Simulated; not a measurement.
# Simulated emission lines of 1T-PtS₂ monolayer compressed by 1 %

1T-PtS₂ monolayer compressed by 1 %; a = 3.508 Å in the plane. A PBEsol calculation by the program (a plane-wave cutoff of 420 eV and 12 × 12 × 1 k-points). Each emission line was made from the density of states around the emitting atom, broadened by 0.5 eV (Gaussian, full width), by the core hole's lifetime and by 0.05 eV more for each eV of depth, for the lifetime of the hole that is left in the band, without transition matrix elements; energies count from the valence-band top, not from the core level.

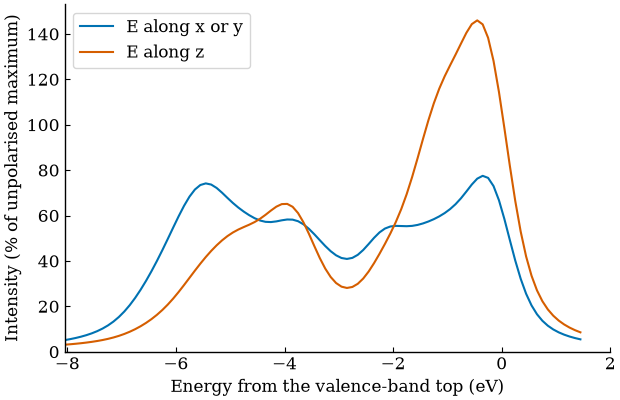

Peaks of over 60 % of a curve's maximum lie at −5.5, −4.0, −2.0 and −0.4 eV with E along x or y; −0.5 eV with E along z. The S K-beta line shows p states of S, and light polarised along an axis picks the p orbitals that point along it. The difference between the curves is the anisotropy of these orbitals in the crystal.

The run has no spin–orbit coupling, which matters for Pt.

Run time: 2.8 s on 4 threads of Intel Xeon at 2.60GHz (Ice Lake), shared host (SCF, states at listed k-points and DOS, PBEsol, PtS2, 3 atoms, k-mesh 12×12×1, cutoff 420 eV).
